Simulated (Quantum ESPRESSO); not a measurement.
## FeSi$_{2}$: 7 runs along one coordinate

System: FeSi$_{2}$ (P4/mmm, 3 atoms in the cell).
Method: Kohn-Sham DFT of a periodic cell, PBEsol, GBRV 1.5 PBEsol, spin-polarised (Quantum ESPRESSO 7.5).

The 7 runs differ only in the geometry, by an even scaling of the cell at fixed fractional positions. The structure derives from an entry of the Crystallography Open Database.

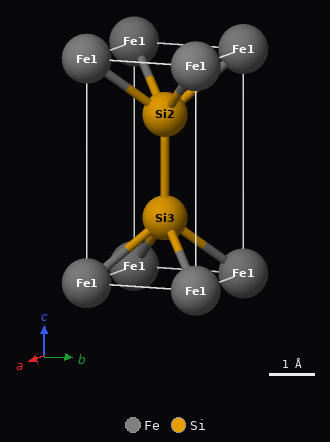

Figure 1. The structure of run 4 (ball-and-stick view of the cell of the calculation, seen slightly off an axis; atoms are numbered from 1 in the order of the input). An atom can appear more than once, as a periodic image.

**Input file of run 4**
```
&CONTROL
  calculation = 'scf'
  prefix = 'pwscf'
  outdir = './tmp'
  pseudo_dir = './pseudo'
  tprnfor = .true.
  tstress = .true.
  disk_io = 'low'
/
&SYSTEM
  ibrav = 0
  celldm(1) = 8
  nat = 3
  ntyp = 2
  ecutwfc = 56
  ecutrho = 448
  nbnd = 22
  occupations = 'smearing'
  smearing = 'fd'
  degauss = 0.00367493
  nspin = 2
  starting_magnetization(1) = 0.1875
  starting_magnetization(2) = 0
/
&ELECTRONS
  conv_thr = 6d-10
  electron_maxstep = 120
  mixing_beta = 0.3
/
ATOMIC_SPECIES
Fe    55.8450 fe_pbesol_v1.5.uspp.F.UPF
Si    28.0850 si_pbesol_v1.uspp.F.UPF
CELL_PARAMETERS alat
  0.6340031148119   0.0000000000000   0.0000000000000
  0.0000000000000   0.6340031148119   0.0000000000000
  0.0000000000000   0.0000000000000   1.2113144458851
ATOMIC_POSITIONS crystal
Fe     0.0000000000    0.0000000000    0.0000000000
Si     0.5000000000    0.5000000000    0.7300000000
Si     0.5000000000    0.5000000000    0.2700000000
K_POINTS automatic
10 10 5 0 0 0
```

**File pp_density.in of run 4**
```
&INPUTPP
  prefix = 'pwscf'
  outdir = './tmp'
  filplot = 'density.dat'
  plot_num = 0
/
&PLOT
  nfile = 1
  filepp(1) = 'density.dat'
  iflag = 3
  output_format = 6
  fileout = 'density.cube'
/
```

**File pp_potential.in of run 4**
```
&INPUTPP
  prefix = 'pwscf'
  outdir = './tmp'
  filplot = 'potential.dat'
  plot_num = 11
/
&PLOT
  nfile = 1
  filepp(1) = 'potential.dat'
  iflag = 3
  output_format = 6
  fileout = 'potential.cube'
/
```

**File pp_spin.in of run 4**
```
&INPUTPP
  prefix = 'pwscf'
  outdir = './tmp'
  filplot = 'spin.dat'
  plot_num = 6
/
&PLOT
  nfile = 1
  filepp(1) = 'spin.dat'
  iflag = 3
  output_format = 6
  fileout = 'spin.cube'
/
```

Command:
```bash
OMP_NUM_THREADS=1 mpirun -n 2 pw.x -nk 2 -in pw.in > pw.out
OMP_NUM_THREADS=1 mpirun -n 1 pp.x -in pp_density.in > pp_density.out
OMP_NUM_THREADS=1 mpirun -n 1 pp.x -in pp_potential.in > pp_potential.out
OMP_NUM_THREADS=1 mpirun -n 1 pp.x -in pp_spin.in > pp_spin.out
```

Lattice vectors (Å) and fractional positions of run 4:
```
   2.684000    0.000000    0.000000
   0.000000    2.684000    0.000000
   0.000000    0.000000    5.128000
Fe  0.000000  0.000000  0.000000
Si  0.500000  0.500000  0.730000
Si  0.500000  0.500000  0.270000
```

Run 3 has the same physical settings and fractional positions; its lattice vectors (Å) are:
```
   2.665986    0.000000    0.000000
   0.000000    2.665986    0.000000
   0.000000    0.000000    5.093583
```

**Results, with one run withheld**

| run | volume per atom (Å³) | free energy per atom, from the lowest run given (meV) | pressure (GPa) |
| --- | --- | --- | --- |
| 1 | 11.575 | 23.04 | 12.39 |
| 2 | 11.821 | 8.06 | 7.19 |
| 3 | 12.068 | ? | ? |
| 4 | 12.314 | 0.00 | −1.64 |
| 5 | 12.560 | 5.44 | −5.38 |
| 6 | 12.806 | 16.30 | −8.71 |
| 7 | 13.053 | 31.92 | −11.61 |

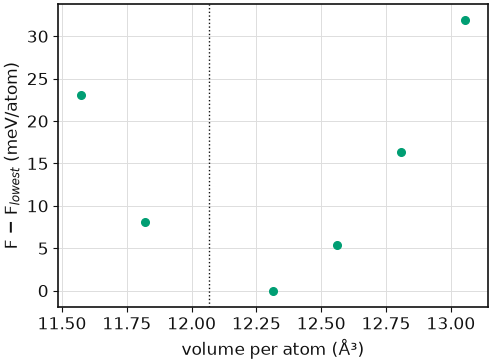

Figure 2. Free energy per atom of the runs given; the dotted line marks run 3.

Fit the runs given and predict run 3.

A cubic polynomial in V^(−2/3) (the Birch–Murnaghan form), fitted to the 6 runs given, misses them by at most 0.04 meV per atom. With x = V^(−2/3) − 0.18730 Å⁻², it reads F = 0.27754 − 1237.6 x + 4.8921e+05 x² + 9.5795e+05 x³ (meV per atom). At run 3 it gives 0.62 meV per atom, and the run itself gives 0.64. The slope of the fit gives a pressure −dF/dV of 2.51 GPa there, and the run prints 2.54 GPa. The fit has its minimum at 12.213 Å³ per atom, where V d²F/dV² gives 204 GPa. Cell shape and fractional positions are held, so this is the stiffness under even scaling; the relaxed bulk modulus wasn't computed.

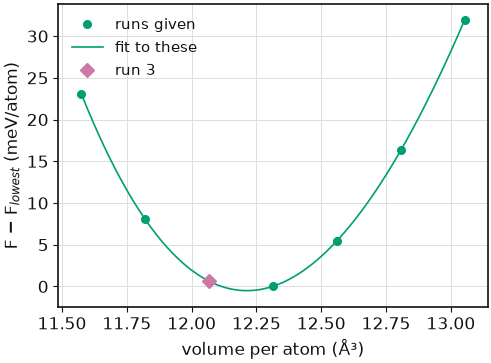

Figure 3. The fit and the withheld run.

**Some lines of the output (run 3)**
```
[...]
     total energy              =    -269.42722112 Ry
     total energy              =    -269.42718582 Ry
     total energy              =    -269.42725556 Ry
     total energy              =    -269.42719992 Ry
     total energy              =    -269.42725185 Ry
     total energy              =    -269.42726094 Ry
     total energy              =    -269.42726117 Ry
     total energy              =    -269.42726119 Ry
     total energy              =    -269.42726118 Ry
     the Fermi energy is    14.4787 ev
!    total energy              =    -269.42726121 Ry
     The total energy is F=E-TS. E is the sum of the following terms:
     Computing stress (Cartesian axis) and pressure
          total   stress  (Ry/bohr**3)                   (kbar)     P=       25.36
```

Timing: 7 timed runs behind this (PBEsol single point; inputs of 3 atoms) took 52 to 98 s of wall time each (median 68 s), on 2 MPI ranks of Arm Neoverse V1 or Intel Xeon 6975P-C (Granite Rapids). The hosts were shared with other jobs.
